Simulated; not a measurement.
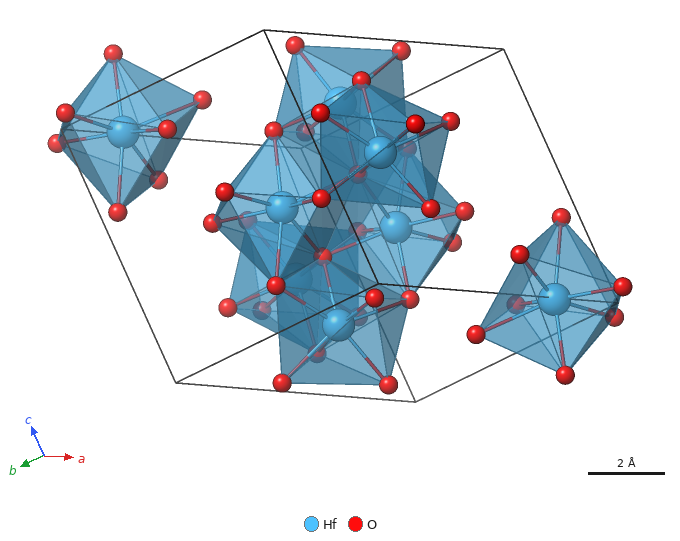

Figure 1. The input geometry (polyhedral view of the cell of the calculation, seen at an oblique angle; polyhedra are completed across the faces of the cell).

**Geometry relaxation, with input and output: HfO2 (part 1 of 3)**

System: HfO2 (24 atoms in the cell).
Method: DFT PBE, scalar-relativistic, plane waves, PAW, no spin polarisation.

The structure derives from a Materials Project entry. It belongs to a series of runs on one base structure; here: the perfect supercell shaken and relaxed.

### Output
```
Engine: dft, aarch64-unknown-linux-gnu
Pseudopotentials: kind: paw
Pseudopotential: Hf, paw, valence charge 26, recommended cutoff 420 eV (normal), Hf.paw
Pseudopotential: O, paw, valence charge 6, recommended cutoff 420 eV (normal), O.paw
Functional definition: PBE
  parameter kappa = 0.804
  parameter beta = 0.06672455060314922
  exchange = pbe_x(kappa = kappa, mu = beta*pi^2/3)
  correlation = pbe_c(beta = beta)
Crystal: 24 atoms, lattice volume = 283.840 Å³
Basis set: ecut = 420 eV, 5549 PW (Γ), exchange–correlation on 96×100×100 points (8 copies of the dense FFT grid, shifted against one another)
Bands: 183, of which v1, the nominal top of the filled ones, is band 152 counted from 1 (151 counted from 0)
Symmetry: 1 space group operations
Space group: P1 (ITA 1), of the structure as read, at distance tolerance 6.6e-5 Å
k-points: 4 of 8 (time reversal used)
Non-local potential: Hf, projectors of the file, l = 0: 3, l = 1: 2, l = 2: 2, l = 3: 3
Non-local potential: O, projectors of the file, l = 0: 2, l = 1: 2, l = 2: 1
PAW form: soft (Blöchl's): semilocal exchange-correlation on the pseudo side does not see the compensation charge
PAW one-centre angular grid: Hf, 590 points (default); XC on 64 Gauss nodes
PAW one-centre angular grid: O, 110 points (default); XC on 64 Gauss nodes
Initial density: superposition of atomic densities (neutral atoms: chi_scale 0, normalization atom), corrected by the library's trained network
Initial wavefunctions: pseudopotential atomic-orbital guess
Functional: x = pbe(κ = 0.804, μ = 0.2195149727645171), c = pbe(β = 0.06672455060314922)
SCF iter   1: F=—  HF=-134892.234173 eV  |F-HF|=—  |Δ(HF+E_count)|=         —  Δρ=2.97e-3  dr2=1.17e-2  ethr=1.77e-3  ⟨swp⟩=6.0  Hψ=2217  notcnv=0  defer=71
preconditioner: auto → Resta (q_TF=auto, 2.760 Å⁻¹)  ε∞=5.3  [insulator: Δε(μ)=4.090 eV  Ē_g=17.991 eV  σ=0.020 eV  W_gap=1.00  n_scr=104 (ndim 8)  ℏωp=37.4 eV  f_vac=0.080  D(μ)=0.00/eV (n_scr^D=0)  ε∞_Penn≈5.3]
SCF iter   2: F=—  HF=-134892.236348 eV  |F-HF|=—  |Δ(HF+E_count)|=   2.17e-3  Δρ=1.55e-3  dr2=2.87e-3  ethr=3.86e-6  ⟨swp⟩=2.0  Hψ=1349  notcnv=0  defer=99
SCF iter   3: F=—  HF=-134892.237965 eV  |F-HF|=—  |Δ(HF+E_count)|=   1.62e-3  Δρ=5.74e-4  dr2=7.48e-4  ethr=9.43e-7  ⟨swp⟩=2.0  Hψ=1121  notcnv=0  defer=99
SCF iter   4: F=—  HF=-134892.238095 eV  |F-HF|=—  |Δ(HF+E_count)|=   1.30e-4  Δρ=1.35e-4  dr2=5.79e-5  ethr=2.46e-7  ⟨swp⟩=2.0  Hψ=1107  notcnv=0  defer=99
iter 5 did not close the SCF: its close was put off for the readings that it lacked (scf_convergence_deferred on its scf_iter line)
SCF iter   5: F=-134892.238118 eV  HF=-134892.238123 eV  |F-HF|=4.98e-6  |Δ(HF+E_count)|=   2.84e-5  Δρ=5.22e-5  dr2=1.08e-5  ethr=1.91e-8  ⟨swp⟩=2.0  Hψ=1065  notcnv=0  defer=99
SCF iter   6: F=-134892.238124 eV  HF=-134892.238125 eV  |F-HF|=1.83e-6  |Δ(HF+E_count)|=   2.16e-6  Δρ=2.46e-5  dr2=1.93e-6  ethr=3.54e-9  ⟨swp⟩=8.8  Hψ=3526  notcnv=0
SCF 1 converged in 6 iterations: F = -134892.238124 eV  dr2 = 1.93e-6
  greatest PAW one-centre occupation: 0.999 electrons in one spin orbital (limit 2), on the Hf atom at site 0 (counted from 0), in its partial waves of l = 0
relax step   1: F+E_penalty+E_count = -134892.23812358 eV  Δ(F+E_penalty+E_count) = +0.000e0 eV  max|allowed force component| = 2.338e0 eV/Å  Δτ_max = 0.0000 Å  (6 SCF iters, dr2 threshold 2.25e-5 eV, accepted)
Initial density: handed on by an earlier stage of this run
Initial wavefunctions: those handed on with the density
iter 1 solved again at ethr=1.23e-4 eV; its pass at ethr=3.10e-3 eV (dr2=3.74e-1 eV) is discarded
SCF iter   1: F=—  HF=-134893.251034 eV  |F-HF|=—  |Δ(HF+E_count)|=         —  Δρ=1.59e-2  dr2=3.73e-1  ethr=1.23e-4  ⟨swp⟩=2.0  Hψ=2402  notcnv=0  defer=100
preconditioner: auto → Resta (q_TF=auto, 2.760 Å⁻¹)  ε∞=5.3  [insulator: Δε(μ)=4.349 eV  Ē_g=18.025 eV  σ=0.020 eV  W_gap=1.00  n_scr=104 (ndim 8)  ℏωp=37.4 eV  f_vac=0.084  D(μ)=0.00/eV (n_scr^D=0)  ε∞_Penn≈5.3]
SCF iter   2: F=—  HF=-134893.178854 eV  |F-HF|=—  |Δ(HF+E_count)|=   7.22e-2  Δρ=7.70e-3  dr2=7.20e-2  ethr=1.23e-4  ⟨swp⟩=3.0  Hψ=1229  notcnv=0  defer=100
SCF iter   3: F=—  HF=-134893.169193 eV  |F-HF|=—  |Δ(HF+E_count)|=   9.66e-3  Δρ=2.56e-3  dr2=1.14e-2  ethr=2.37e-5  ⟨swp⟩=2.2  Hψ=1320  notcnv=0  defer=100
SCF iter   4: F=—  HF=-134893.168142 eV  |F-HF|=—  |Δ(HF+E_count)|=   1.05e-3  Δρ=6.73e-4  dr2=1.26e-3  ethr=3.74e-6  ⟨swp⟩=2.0  Hψ=1136  notcnv=0  defer=100
SCF iter   5: F=—  HF=-134893.168302 eV  |F-HF|=—  |Δ(HF+E_count)|=   1.60e-4  Δρ=1.73e-4  dr2=1.18e-4  ethr=4.14e-7  ⟨swp⟩=2.0  Hψ=1084  notcnv=0  defer=100
SCF iter   6: F=—  HF=-134893.168328 eV  |F-HF|=—  |Δ(HF+E_count)|=   2.53e-5  Δρ=1.12e-4  dr2=3.71e-5  ethr=3.29e-8  ⟨swp⟩=9.8  Hψ=3867  notcnv=0
SCF iter   7: F=-134893.168318 eV  HF=-134893.168317 eV  |F-HF|=5.74e-7  |Δ(HF+E_count)|=   1.05e-5  Δρ=3.19e-5  dr2=3.46e-6  ethr=1.22e-8  ⟨swp⟩=6.8  Hψ=2655  notcnv=0
SCF 2 converged in 7 iterations: F = -134893.168318 eV  dr2 = 3.46e-6
  greatest PAW one-centre occupation: 0.999 electrons in one spin orbital (limit 2), on the Hf atom at site 7 (counted from 0), in its partial waves of l = 0
relax step   2: F+E_penalty+E_count = -134893.16831784 eV  Δ(F+E_penalty+E_count) = -9.302e-1 eV  max|allowed force component| = 1.117e0 eV/Å  Δτ_max = 0.1965 Å  (7 SCF iters, dr2 threshold 1.00e-4 eV, accepted)
SCF iter   1: F=—  HF=-134893.505230 eV  |F-HF|=—  |Δ(HF+E_count)|=         —  Δρ=1.17e-2  dr2=2.36e-1  ethr=4.61e-4  ⟨swp⟩=4.0  Hψ=1513  notcnv=0  defer=102
preconditioner: auto → Resta (q_TF=auto, 2.760 Å⁻¹)  ε∞=5.3  [insulator: Δε(μ)=4.293 eV  Ē_g=18.033 eV  σ=0.020 eV  W_gap=1.00  n_scr=104 (ndim 8)  ℏωp=37.4 eV  f_vac=0.084  D(μ)=0.00/eV (n_scr^D=0)  ε∞_Penn≈5.3]
SCF iter   2: F=—  HF=-134893.451285 eV  |F-HF|=—  |Δ(HF+E_count)|=   5.39e-2  Δρ=5.90e-3  dr2=5.41e-2  ethr=7.75e-5  ⟨swp⟩=2.0  Hψ=866  notcnv=0  defer=102
SCF iter   3: F=—  HF=-134893.437950 eV  |F-HF|=—  |Δ(HF+E_count)|=   1.33e-2  Δρ=1.72e-3  dr2=6.23e-3  ethr=1.78e-5  ⟨swp⟩=3.0  Hψ=1245  notcnv=0  defer=102
SCF iter   4: F=—  HF=-134893.436729 eV  |F-HF|=—  |Δ(HF+E_count)|=   1.22e-3  Δρ=4.47e-4  dr2=5.00e-4  ethr=2.05e-6  ⟨swp⟩=2.0  Hψ=1132  notcnv=0  defer=102
SCF iter   5: F=—  HF=-134893.436741 eV  |F-HF|=—  |Δ(HF+E_count)|=   1.18e-5  Δρ=1.27e-4  dr2=5.31e-5  ethr=2.56e-8  ⟨swp⟩=10.2  Hψ=3762  notcnv=0
SCF iter   6: F=-134893.436736 eV  HF=-134893.436743 eV  |F-HF|=6.54e-6  |Δ(HF+E_count)|=   1.90e-6  Δρ=6.87e-5  dr2=1.45e-5  ethr=1.75e-8  ⟨swp⟩=6.5  Hψ=2697  notcnv=0
SCF 3 converged in 6 iterations: F = -134893.436736 eV  dr2 = 1.45e-5
relax step   3: F+E_penalty+E_count = -134893.43673610 eV  Δ(F+E_penalty+E_count) = -2.684e-1 eV  max|allowed force component| = 5.483e-2 eV/Å  Δτ_max = 0.0865 Å  (6 SCF iters, dr2 threshold 7.79e-5 eV, accepted)
iter 1 solved again at ethr=4.79e-9 eV; its pass at ethr=3.10e-3 eV (dr2=1.45e-5 eV) is discarded
SCF iter   1: F=—  HF=-134893.436611 eV  |F-HF|=—  |Δ(HF+E_count)|=         —  Δρ=6.89e-5  dr2=1.45e-5  ethr=4.79e-9  ⟨swp⟩=1.0  Hψ=1720  notcnv=0
preconditioner: auto → Resta (q_TF=auto, 2.760 Å⁻¹)  ε∞=5.3  [insulator: Δε(μ)=4.315 eV  Ē_g=18.023 eV  σ=0.020 eV  W_gap=1.00  n_scr=104 (ndim 8)  ℏωp=37.4 eV  f_vac=0.083  D(μ)=0.00/eV (n_scr^D=0)  ε∞_Penn≈5.3]
SCF iter   2: F=—  HF=-134893.436742 eV  |F-HF|=—  |Δ(HF+E_count)|=   1.30e-4  Δρ=3.97e-5  dr2=6.41e-6  ethr=4.78e-9  ⟨swp⟩=2.0  Hψ=1234  notcnv=0
SCF iter   3: F=—  HF=-134893.436743 eV  |F-HF|=—  |Δ(HF+E_count)|=   1.32e-6  Δρ=2.73e-5  dr2=3.36e-6  ethr=2.11e-9  ⟨swp⟩=2.0  Hψ=853  notcnv=0
SCF iter   4: F=—  HF=-134893.436745 eV  |F-HF|=—  |Δ(HF+E_count)|=   1.91e-6  Δρ=9.58e-6  dr2=2.08e-7  ethr=1.10e-9  ⟨swp⟩=2.0  Hψ=1110  notcnv=0
SCF iter   5: F=-134893.436745 eV  HF=-134893.436745 eV  |F-HF|=1.01e-8  |Δ(HF+E_count)|=   5.70e-9  Δρ=3.66e-6  dr2=2.52e-8  ethr=3.29e-11  ⟨swp⟩=5.8  Hψ=2677  notcnv=0
SCF 4 converged in 5 iterations: F = -134893.436745 eV  dr2 = 2.52e-8
relax step   4: F+E_penalty+E_count = -134893.43674510 eV  Δ(F+E_penalty+E_count) = -8.998e-6 eV  max|allowed force component| = 5.449e-2 eV/Å  Δτ_max = 0.0000 Å  (5 SCF iters, accepted)
SCF iter   1: F=—  HF=-134893.438629 eV  |F-HF|=—  |Δ(HF+E_count)|=         —  Δρ=1.50e-3  dr2=3.14e-3  ethr=4.10e-5  ⟨swp⟩=3.0  Hψ=1350  notcnv=0  defer=102
preconditioner: auto → Resta (q_TF=auto, 2.760 Å⁻¹)  ε∞=5.3  [insulator: Δε(μ)=4.315 eV  Ē_g=18.026 eV  σ=0.020 eV  W_gap=1.00  n_scr=104 (ndim 8)  ℏωp=37.4 eV  f_vac=0.083  D(μ)=0.00/eV (n_scr^D=0)  ε∞_Penn≈5.3]
SCF iter   2: F=—  HF=-134893.438368 eV  |F-HF|=—  |Δ(HF+E_count)|=   2.61e-4  Δρ=8.16e-4  dr2=9.89e-4  ethr=1.03e-6  ⟨swp⟩=1.0  Hψ=844  notcnv=0  defer=102
SCF iter   3: F=—  HF=-134893.438316 eV  |F-HF|=—  |Δ(HF+E_count)|=   5.17e-5  Δρ=1.40e-4  dr2=4.77e-5  ethr=3.25e-7  ⟨swp⟩=2.0  Hψ=1203  notcnv=0  defer=102
SCF iter   4: F=—  HF=-134893.438454 eV  |F-HF|=—  |Δ(HF+E_count)|=   1.37e-4  Δρ=8.51e-5  dr2=1.64e-5  ethr=1.57e-8  ⟨swp⟩=2.0  Hψ=1110  notcnv=0  defer=102
SCF iter   5: F=—  HF=-134893.438452 eV  |F-HF|=—  |Δ(HF+E_count)|=   1.93e-6  Δρ=1.98e-5  dr2=7.33e-7  ethr=5.40e-9  ⟨swp⟩=2.0  Hψ=1110  notcnv=0  defer=102
SCF iter   6: F=—  HF=-134893.438453 eV  |F-HF|=—  |Δ(HF+E_count)|=   7.48e-7  Δρ=8.86e-6  dr2=1.93e-7  ethr=3.29e-11  ⟨swp⟩=10.2  Hψ=3769  notcnv=0
SCF iter   7: F=-134893.438453 eV  HF=-134893.438453 eV  |F-HF|=1.95e-8  |Δ(HF+E_count)|=   8.23e-8  Δρ=2.67e-6  dr2=1.94e-8  ethr=3.29e-11  ⟨swp⟩=6.0  Hψ=2884  notcnv=0
SCF 5 converged in 7 iterations: F = -134893.438453 eV  dr2 = 1.94e-8
relax step   5: F+E_penalty+E_count = -134893.43845260 eV  Δ(F+E_penalty+E_count) = -1.707e-3 eV  max|allowed force component| = 7.353e-3 eV/Å  Δτ_max = 0.0223 Å  (7 SCF iters, accepted)
```

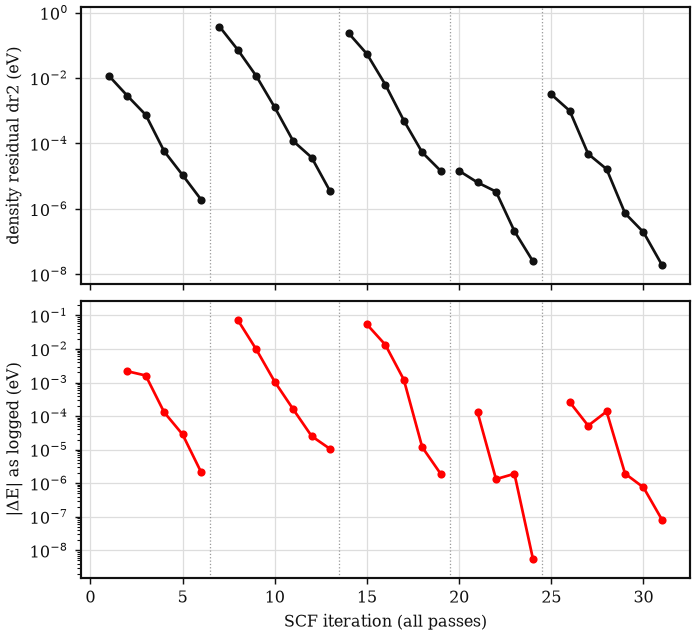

Figure 2. Convergence of the self-consistent field: density residual dr2 and size of the energy change against the SCF iteration. The dotted lines part the SCF passes of the relaxation: geometry steps, rejected trials and re-solves on a re-selected basis. The 5 passes take 5 to 7 iterations each, 31 in all.

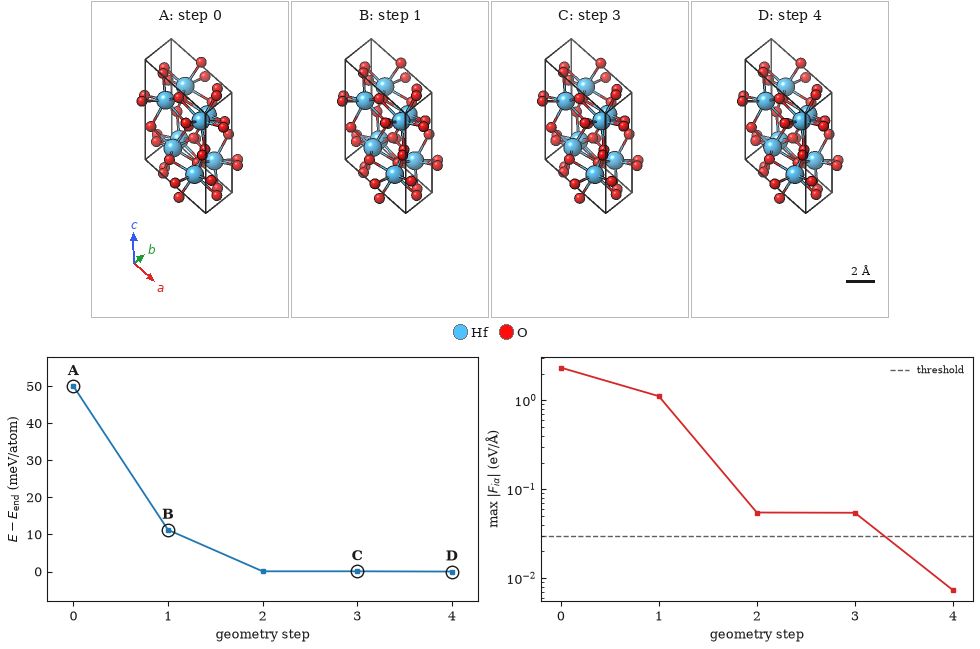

Figure 3. Frames of the relaxation (ball-and-stick view of the cell of the calculation (origin shifted), with bonded neighbours outside it, seen slightly off an axis) above the curves, on which the letters mark them (the first geometry is step 0 here and step 1 in the log).

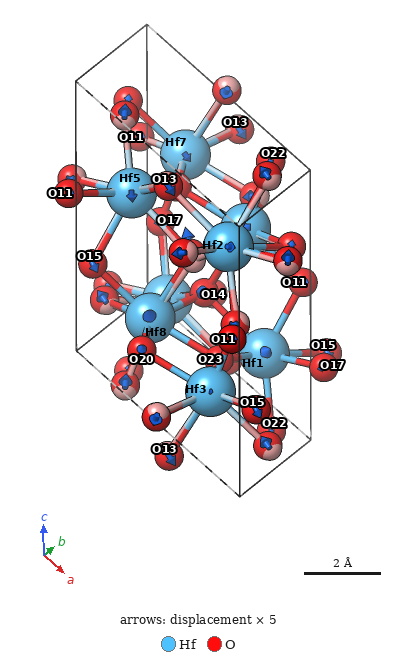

Figure 4. Start (faint) and end (solid) with the displacements as blue arrows, magnified 5 times (ball-and-stick view of the cell of the calculation (origin shifted), with bonded neighbours outside it, seen slightly off an axis). The energy falls by 50.0 meV per atom in 4 geometry steps. The largest force component goes from 2.3 to 0.0074 eV/Å. The atom that moves furthest is O10 (0.19 Å). Largest moves by element: O 0.19 Å, Hf 0.11 Å. The cell doesn't change. Distances before and after: Hf5–O10 2.484 → 2.268 Å, Hf1–O9 1.987 → 2.155 Å, Hf5–O18 1.925 → 2.071 Å, Hf8–O12 2.125 → 2.267 Å. Among the angles that change: Hf2–O10–Hf8 141.8° → 133.0°, Hf4–O10–Hf5 94.7° → 101.5°, Hf2–O10–Hf5 101.6° → 108.4°. The space group (tolerance 0.01 Å) goes from P1 (No. 1) to P2_1/c (No. 14). (Atoms are counted from 1 in the order of the input.)

```
SCF converged after 7 iterations
Free energy (F): -134893.438453 eV
Harris-Foulkes:  -134893.438453 eV  (|F-HF|=1.95e-8)
Internal energy: -134893.438453 eV  (E = F + TS)
E sigma→0 (E₀):  -134893.438453 eV
Fermi energy:    15.809909 eV
--- Per-component energies (eV) ---
  E_band       = -131.643979
  E_kinetic    = 6167.249971
  E_local      = -49782.399516  (includes V_loc(G=0)·N_el)
  E_nonlocal   = -9176.825854
  E_hartree    = 22731.969973
  E_xc         = -3579.735344
  E_vxc        = -3634.876317  (∫ρ·V_xc dr)
  E_paw        = -57945.662244  (= ΣΔE_a)
  E_vpaw       = 10831.236173  (= ΣTr[D̂ρ^β])
  E_aug_tail   = 0.039724  (compensation charges beyond the density's cutoff)
  E_ewald      = -43308.075164
  E_smearing   = -0.000000  (= −TS)
  E_closure    = -0.000000  (closes the sum)
  Σ components = -134893.438453   (vs F -134893.438453, Δ=0.00e0)
```

Timing: the PBE relaxation behind this (24 atoms in its input) took 25 s (wall time) on 8 threads of Arm Neoverse V2, with a peak memory of 1.3 GiB. The command was `dft run input.yaml --threads 8 --pin off --max-ram 16384MiB --backend cpu --events-out ev --progress --plain --runs-dir out`. The host was shared, so the time is rough. The program was a development build.
